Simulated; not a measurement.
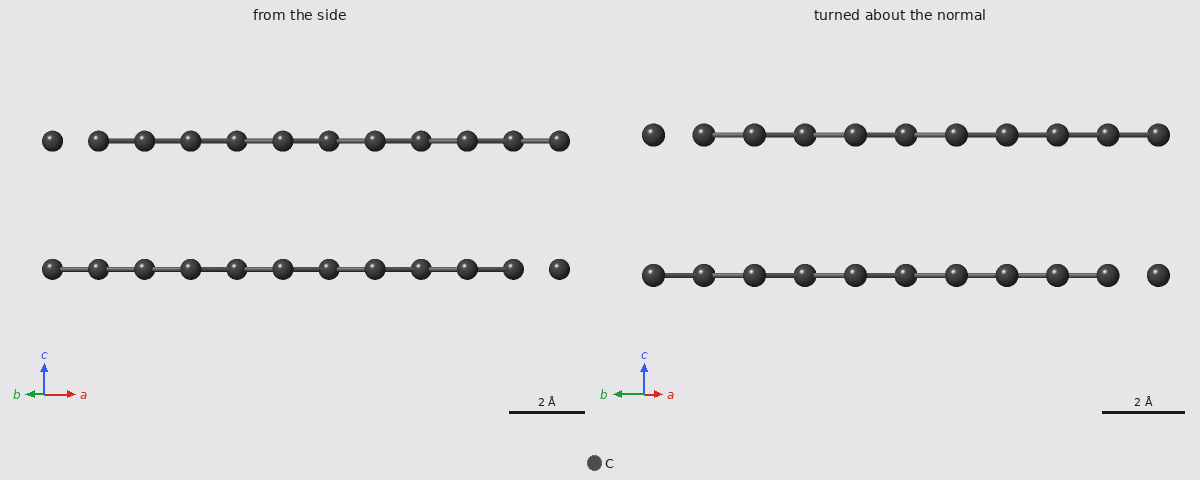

A ball-and-stick picture of a periodic sheet, seen from the side and turned about the normal. The surface normal points up in side views; the vacuum is left out. 4×3 cells are drawn in the plane, with atoms at the edges repeated.

The cell holds 4 C.

Q: What is the slab's thickness, atom centre to atom centre?

A: About 3.4 Å from the lowest to the highest atom.

Q: Write the layer sequence, upper face first.

A: Two planes: C / C.

Q: How is it built?

A: About every C there are three C in a trigonal planar arrangement at about 1.4 Å. The bonds build C layers parallel to the surface.

Provenance: a structure listed in the Materials Project. The geometry is the end of a relaxation with DFT PBE+D3(BJ), scalar-relativistic, plane waves, PAW.

Timing: the PBE+D3(BJ) cell relaxation behind this (4 atoms in its input) took 13 s of wall time on 2 threads of Arm Neoverse V2, with a peak memory of 0.43 GiB. The host was shared with other jobs. The program was a development build.
